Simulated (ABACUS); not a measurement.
## Run report: Nb, band-structure run

Nb (1 atom in the cell), computed with Kohn-Sham DFT of a periodic cell, rSCAN, SG15 ONCV 1.2 PBE, no spin polarisation (ABACUS 3.10.1).

The structure derives from an entry of the Crystallography Open Database. It belongs to a series of runs on one base structure; here: bands on the converged density.

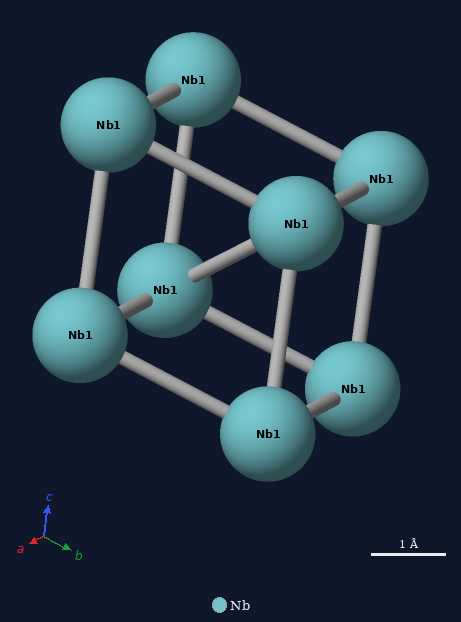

**Figure 1.** The input geometry (ball-and-stick view of the cell of the calculation, seen slightly off an axis; atoms are numbered from 1 in the order of the input).

## Input file
```
INPUT_PARAMETERS
suffix              Nb
calculation         nscf
basis_type          pw
pseudo_dir          ./
symmetry            -1
dft_functional      MGGA_X_RSCAN+MGGA_C_RSCAN
ecutwfc             95.0
pseudo_rcut         10
nspin               1
nbands              17
ks_solver           dav
smearing_method     fd
smearing_sigma      0.00367493
scf_thr             1e-08
scf_nmax            100
mixing_type         broyden
mixing_beta         0.7
mixing_tau          1
init_chg            file
pw_diag_thr         1e-07
out_band            1
kpar                4
```

## File STRU
```
ATOMIC_SPECIES
Nb 92.9064 Nb_ONCV_PBE-1.2.upf

LATTICE_CONSTANT
1.8897261246

LATTICE_VECTORS
2.8820459400 0.0000000000 0.0000000000
-0.9606819798 2.7172189706 0.0000000000
-0.9606819798 -1.3586094848 2.3531806564

ATOMIC_POSITIONS
Direct

Nb
0.0
1
0.0000000000 0.0000000000 0.0000000000 1 1 1
```

## File KPT
```
K_POINTS
8
Line
0.00000000 0.00000000 0.00000000 10 // G
0.50000000 -0.50000000 0.50000000 10 // H
0.00000000 0.00000000 0.50000000 10 // N
0.00000000 0.00000000 0.00000000 10 // G
0.25000000 0.25000000 0.25000000 10 // P
0.50000000 -0.50000000 0.50000000 1 // H
0.25000000 0.25000000 0.25000000 10 // P
0.00000000 0.00000000 0.50000000 1 // N
```

Run on 4 threads of AMD EPYC (Zen 4), 16 GiB of memory available, shared host.

Launched with:
```bash
OMP_NUM_THREADS=1 mpirun -np 4 abacus > log
```

## Log
```
ABACUS v3.10.1

               Atomic-orbital Based Ab-initio Computation at UStc

 ------------------------------------------------------------------------------------

 READING GENERAL INFORMATION
                           global_out_dir = OUT.Nb/
                           global_in_card = INPUT
                               pseudo_dir = ./
                              orbital_dir =
                                    DSIZE = 4
                                    GSIZE = 1

 READING UNITCELL INFORMATION
                                    ntype = 1
                  lattice constant (Bohr) = 1.88973
              lattice constant (Angstrom) = 1

 READING ATOM TYPE 1
                               atom label = Nb
                      L=0, number of zeta = 1
                      L=1, number of zeta = 1
                      L=2, number of zeta = 1
             number of atom for this type = 1

                        TOTAL ATOM NUMBER = 1
DIRECT COORDINATES
    atom                   x                   y                   z     mag                  vx                  vy                  vz
taud_Nb1            0.0000000000        0.0000000000        0.0000000000  0.0000        0.0000000000        0.0000000000        0.0000000000

                          Volume (Bohr^3) = 124.359
                             Volume (A^3) = 18.4281

 Lattice vectors: (Cartesian coordinate: in unit of a_0)
             +2.88205                  +0                  +0
            -0.960682            +2.71722                  +0
            -0.960682            -1.35861            +2.35318
 Reciprocal vectors: (Cartesian coordinate: in unit of 2 pi/a_0)
            +0.346976           +0.122674           +0.212478
                   -0           +0.368023           +0.212478
                   +0                  -0           +0.424957
 The esolver type has been set to : ksdft_pw

                PAO radial cut off (Bohr) = 10

 Read in pseudopotential file is Nb_ONCV_PBE-1.2.upf
                     pseudopotential type = NC
          exchange-correlation functional = PBE
                 nonlocal core correction = 0
                        valence electrons = 13
                                     lmax = 2
                           number of zeta = 0
                     number of projectors = 6
                           L of projector = 0
                           L of projector = 0
                           L of projector = 1
                           L of projector = 1
                           L of projector = 2
                           L of projector = 2
 XC functional updated to : MGGA_X_RSCAN+MGGA_C_RSCAN
          exchange-correlation functional = MGGA_X_RSCAN+MGGA_C_RSCAN
     initial pseudo atomic orbital number = 0

 SETUP THE ELECTRONS NUMBER
            electron number of element Nb = 13
      total electron number of element Nb = 13
            AUTOSET number of electrons:  = 13
                           occupied bands = 7
                                   NBANDS = 17
                                   NLOCAL = 9

%%%%%%%%%%%%%%%%%%%%%%%%%%%%%%%%%%%%%%%%%%%%%%%%%%%%%%%%%%%%%%%%%%%%%%%%%%%%%%%%%%%%%%%%%%%%%%%%%%%%%%%%%%
 Warning: the number of valence electrons in pseudopotential > 5 for Nb: [Kr] 4d4 5s1
 Pseudopotentials with additional electrons can yield (more) accurate outcomes, but may be less efficient.
 If you're confident that your chosen pseudopotential is appropriate, you can safely ignore this warning.
%%%%%%%%%%%%%%%%%%%%%%%%%%%%%%%%%%%%%%%%%%%%%%%%%%%%%%%%%%%%%%%%%%%%%%%%%%%%%%%%%%%%%%%%%%%%%%%%%%%%%%%%%%

 SETUP THE PLANE WAVE BASIS
 energy cutoff for charge/potential (unit:Ry) = 380
            fft grid for charge/potential = [ 36, 36, 36 ]
                        fft grid division = [ 1, 1, 1 ]
        big fft grid for charge/potential = [ 36, 36, 36 ]
                                     nbxx = 46656
                                     nrxx = 46656

 SETUP PLANE WAVES FOR CHARGE/POTENTIAL
                    number of plane waves = 15587
                         number of sticks = 841

 PARALLEL PW FOR CHARGE/POTENTIAL
     PROC   COLUMNS(POT)             PW
        1            841          15587
 --------------- sum -------------------
        1            841          15587
                            number of |g| = 241
                                  max |g| = 34.1312
                                  min |g| = 0

----------- Double Check Mixing Parameters Begin ------------
mixing_type: broyden
mixing_beta: 0.7
mixing_gg0: 1
mixing_gg0_min: 0.1
mixing_ndim: 8
----------- Double Check Mixing Parameters End ------------

 SETUP K-POINTS
                                    nspin = 1
                                   nkstot = 62
K-POINTS DIRECT COORDINATES
 KPOINTS    DIRECT_X    DIRECT_Y    DIRECT_Z  WEIGHT
       1  0.00000000  0.00000000  0.00000000  1.0000
       2  0.05000000 -0.05000000  0.05000000  1.0000
       3  0.10000000 -0.10000000  0.10000000  1.0000
       4  0.15000000 -0.15000000  0.15000000  1.0000
       5  0.20000000 -0.20000000  0.20000000  1.0000
       6  0.25000000 -0.25000000  0.25000000  1.0000
       7  0.30000000 -0.30000000  0.30000000  1.0000
       8  0.35000000 -0.35000000  0.35000000  1.0000
       9  0.40000000 -0.40000000  0.40000000  1.0000
      10  0.45000000 -0.45000000  0.45000000  1.0000
      11  0.50000000 -0.50000000  0.50000000  1.0000
      12  0.45000000 -0.45000000  0.50000000  1.0000
      13  0.40000000 -0.40000000  0.50000000  1.0000
      14  0.35000000 -0.35000000  0.50000000  1.0000
      15  0.30000000 -0.30000000  0.50000000  1.0000
      16  0.25000000 -0.25000000  0.50000000  1.0000
      17  0.20000000 -0.20000000  0.50000000  1.0000
      18  0.15000000 -0.15000000  0.50000000  1.0000
      19  0.10000000 -0.10000000  0.50000000  1.0000
      20  0.05000000 -0.05000000  0.50000000  1.0000
      21  0.00000000  0.00000000  0.50000000  1.0000
      22  0.00000000  0.00000000  0.45000000  1.0000
      23  0.00000000  0.00000000  0.40000000  1.0000
      24  0.00000000  0.00000000  0.35000000  1.0000
      25  0.00000000  0.00000000  0.30000000  1.0000
      26  0.00000000  0.00000000  0.25000000  1.0000
      27  0.00000000  0.00000000  0.20000000  1.0000
      28  0.00000000  0.00000000  0.15000000  1.0000
      29  0.00000000  0.00000000  0.10000000  1.0000
      30  0.00000000  0.00000000  0.05000000  1.0000
[... 32 further k points ...]

           k-point number in this process = 16
       minimum distributed K point number = 15

[... K-POINTS CARTESIAN COORDINATES: 16 rows ...]

[... K-POINTS DIRECT COORDINATES: 16 rows ...]

 SETUP PLANE WAVES FOR WAVE FUNCTIONS
     energy cutoff for wavefunc (unit:Ry) = 95
              fft grid for wave functions = [ 36, 36, 36 ]
                    number of plane waves = 2587
                         number of sticks = 261

 PARALLEL PW FOR WAVE FUNCTIONS
     PROC   COLUMNS(POT)             PW
        1            261           2587
 --------------- sum -------------------
        1            261           2587

 SETUP NONLOCAL PSEUDOPOTENTIALS IN PLANE WAVE BASIS
 Nb non-local projectors:
 projector 1 L=0
 projector 2 L=0
 projector 3 L=1
 projector 4 L=1
 projector 5 L=2
 projector 6 L=2
      TOTAL NUMBER OF NONLOCAL PROJECTORS = 18

 Init Non-Local PseudoPotential table :
 Init Non-Local-Pseudopotential done.

                                     npwx = 1961

 -------------------------------------------
 NONSELF-CONSISTENT
 -------------------------------------------
                                 init_chg = file
 try to read charge from file
 Read in the charge density: OUT.Nb//Nb-CHARGE-DENSITY.restart
 try to read kinetic energy density from file
 Read in the kinetic energy density: OUT.Nb//Nb-TAU-DENSITY.restart

 PW ALGORITHM --------------- ION=   1  ELEC=   1--------------------------------
 k(1/62) Iter steps (avg)=17 threshold=1e-07
 k(2/62) Iter steps (avg)=18 threshold=1e-07
 k(3/62) Iter steps (avg)=15 threshold=1e-07
 k(4/62) Iter steps (avg)=16 threshold=1e-07
 k(5/62) Iter steps (avg)=24 threshold=1e-07
 k(6/62) Iter steps (avg)=19 threshold=1e-07
 k(7/62) Iter steps (avg)=21 threshold=1e-07
 k(8/62) Iter steps (avg)=15 threshold=1e-07
 k(9/62) Iter steps (avg)=17 threshold=1e-07
 k(10/62) Iter steps (avg)=21 threshold=1e-07
 k(11/62) Iter steps (avg)=16 threshold=1e-07
 k(12/62) Iter steps (avg)=29 threshold=1e-07
 k(13/62) Iter steps (avg)=24 threshold=1e-07
 k(14/62) Iter steps (avg)=20 threshold=1e-07
 k(15/62) Iter steps (avg)=17 threshold=1e-07
 k(16/62) Iter steps (avg)=16 threshold=1e-07
[... levels at 16 k points of this process ...]

 Density error is 0.00000000000
                          Error Threshold = 1.00000000000e-07
----------------------------------------------------------
     Energy           Rydberg                 eV
----------------------------------------------------------
 E_KohnSham     -114.2667090713      -1554.6783350785
 E_KS(sigma->0) -114.2659545562      -1554.6680693730
 E_Harris       -114.2667090713      -1554.6783350785
 E_band         -6.2545563030        -85.0976041827
 E_one_elec     -17.8477062646       -242.8305014295
 E_Hartree      15.1839925984        206.5888177283
 E_xc           -13.8040465933       -187.8136891270
 E_Ewald        -97.7974397814       -1330.6024308393
 E_entropy(-TS) -0.0015090303        -0.0205314110
 E_descf        0.0000000000         0.0000000000
 E_exx          0.0000000000         0.0000000000
 E_Fermi        1.3126409763         17.8593967063
----------------------------------------------------------

 charge density convergence is achieved
 final etot is -1554.6783351 eV
 EFERMI = 17.859396706 eV

 STATE ENERGY(eV) AND OCCUPATIONS    NSPIN == 1
 1/16 kpoint (Cartesian) = 0.0000 0.0000 0.0000 (1961 pws)
       1       -39.0722      0.0322581
       2       -13.5219      0.0322581
       3       -13.5219      0.0322581
       4       -13.5219      0.0322581
       5        11.1610      0.0322581
       6        17.8557      0.0167263
       7        17.8557      0.0167263
       8        17.8557      0.0167263
       9        20.8838    1.73225e-28
      10        20.8838    1.73225e-28
      11        32.3229        0.00000
      12        32.3229        0.00000
      13        32.3229        0.00000
      14        43.1822        0.00000
      15        43.1822        0.00000
      16        46.5900        0.00000
      17        46.5900        0.00000

 2/16 kpoint (Cartesian) = 0.017349 -0.012267 0.021248 (1941 pws)
       1       -39.0609      0.0322581
       2       -13.5704      0.0322581
       3       -13.5430      0.0322581
       4       -13.5430      0.0322581
       5        11.3714      0.0322581
       6        17.8305      0.0206607
       7        17.8305      0.0206607
       8        17.9501     0.00452274
       9        20.5656    1.00633e-25
      10        20.9903    2.05870e-29
      11        32.6038        0.00000
      12        32.6862        0.00000
      13        32.6862        0.00000
      14        41.0899        0.00000
      15        43.5525        0.00000
      16        46.3151        0.00000
      17        46.3151        0.00000

 3/16 kpoint (Cartesian) = 0.034698 -0.024535 0.042496 (1949 pws)
       1       -39.0284      0.0322581
       2       -13.7026      0.0322581
       3       -13.6046      0.0322581
       4       -13.6046      0.0322581
       5        11.9700      0.0322581
       6        17.7916      0.0256436
       7        17.7916      0.0256436
       8        18.2300    1.94834e-05
       9        19.7379    1.55654e-18
      10        21.2854    5.63534e-32
      11        33.3118        0.00000
      12        33.7123        0.00000
      13        33.7123        0.00000
      14        37.9953        0.00000
      15        44.6636        0.00000
      16        45.3162        0.00000
      17        45.3162        0.00000

 4/16 kpoint (Cartesian) = 0.052046 -0.036802 0.063744 (1950 pws)
       1       -38.9789      0.0322581
       2       -13.8842      0.0322581
       3       -13.7015      0.0322581
       4       -13.7015      0.0322581
       5        12.8588      0.0322581
       6        17.8235      0.0216835
       7        17.8235      0.0216835
       8        18.6477    4.58580e-09
       9        18.6851    2.17288e-09
      10        21.6868    1.83782e-35
      11        34.1988        0.00000
      12        35.1915        0.00000
      13        35.1915        0.00000
      14        35.2730        0.00000
      15        43.6223        0.00000
      16        43.6223        0.00000
      17        46.4937        0.00000

 5/16 kpoint (Cartesian) = 0.069395 -0.049070 0.084991 (1950 pws)
       1       -38.9186      0.0322581
       2       -14.0732      0.0322581
       3       -13.8252      0.0322581
       4       -13.8252      0.0322581
       5        13.8656      0.0322581
       6        17.4965      0.0322354
       7        18.0128     0.00143356
       8        18.0128     0.00143356
       9        19.2964    1.06451e-14
      10        22.0548    1.17000e-38
      11        33.3910        0.00000
      12        35.0973        0.00000
      13        36.5095        0.00000
      14        36.5095        0.00000
      15        42.1029        0.00000
      16        42.1029        0.00000
      17        47.8676        0.00000

 6/16 kpoint (Cartesian) = 0.086744 -0.061337 0.10624 (1934 pws)
       1       -38.8546      0.0322581
       2       -14.2341      0.0322581
       3       -13.9641      0.0322581
       4       -13.9641      0.0322581
       5        14.7171      0.0322581
       6        16.4097      0.0322581
       7        18.4224    4.15590e-07
       8        18.4224    4.15590e-07
       9        20.0332    4.23771e-21
      10        22.3220    5.58226e-41
      11        32.6897        0.00000
      12        35.9395        0.00000
      13        36.0952        0.00000
      14        36.0952        0.00000
      15        42.5457        0.00000
      16        42.5457        0.00000
      17        46.2092        0.00000

[... levels at 10 further k points ...]

 --------------------------------------------
 !FINAL_ETOT_IS -1554.678335078469 eV
 --------------------------------------------

 Output bands in file: OUT.Nb/BANDS_1.dat
```

## Standard output
```
ABACUS v3.10.1

               Atomic-orbital Based Ab-initio Computation at UStc

 dft_functional readin is: MGGA_X_RSCAN+MGGA_C_RSCAN
 dft_functional in pseudopot file is: PBE
 Please make sure this is what you need

%%%%%%%%%%%%%%%%%%%%%%%%%%%%%%%%%%%%%%%%%%%%%%%%%%%%%%%%%%%%%%%%%%%%%%%%%%%%%%%%%%%%%%%%%%%%%%%%%%%%%%%%%
 Warning: the number of valence electrons in pseudopotential > 5 for Nb: [Kr] 4d4 5s1
 Pseudopotentials with additional electrons can yield (more) accurate outcomes, but may be less efficient.
 If you're confident that your chosen pseudopotential is appropriate, you can safely ignore this warning.
%%%%%%%%%%%%%%%%%%%%%%%%%%%%%%%%%%%%%%%%%%%%%%%%%%%%%%%%%%%%%%%%%%%%%%%%%%%%%%%%%%%%%%%%%%%%%%%%%%%%%%%%%

 UNIFORM GRID DIM        : 36 * 36 * 36
 UNIFORM GRID DIM(BIG)   : 36 * 36 * 36
func,idMGGA_X_RSCAN 493
func,idMGGA_C_RSCAN 494
 ---------------------------------------------------------
 ---------------------------------------------------------
 SPIN    KPOINTS         PROCESSORS  THREADS
 1       62              4           4
 ---------------------------------------------------------
 Use plane wave basis
 ---------------------------------------------------------
 ELEMENT NATOM       XC
 Nb      1
 ---------------------------------------------------------
 Initial plane wave basis and FFT box
 ---------------------------------------------------------
 -------------------------------------------
 NONSELF-CONSISTENT :
 -------------------------------------------
 START CHARGE      : file
 ITER       ETOT/eV          EDIFF/eV         DRHO         DKIN     TIME/s
 DA1     -1.55467834e+03   0.00000000e+00   0.0000e+00   0.0000e+00   8.90
```

## Key numbers

| quantity | value |
| --- | --- |
| outcome | converged |
| space group (tolerance 0.01 Å) | Im-3m (229) |
| electrons treated | 13 |
| Fermi energy of the self-consistent step | 17.305 eV |
| wall time | 9.2 s (CPU time 37 s) |
| peak memory | 0.36 GiB |
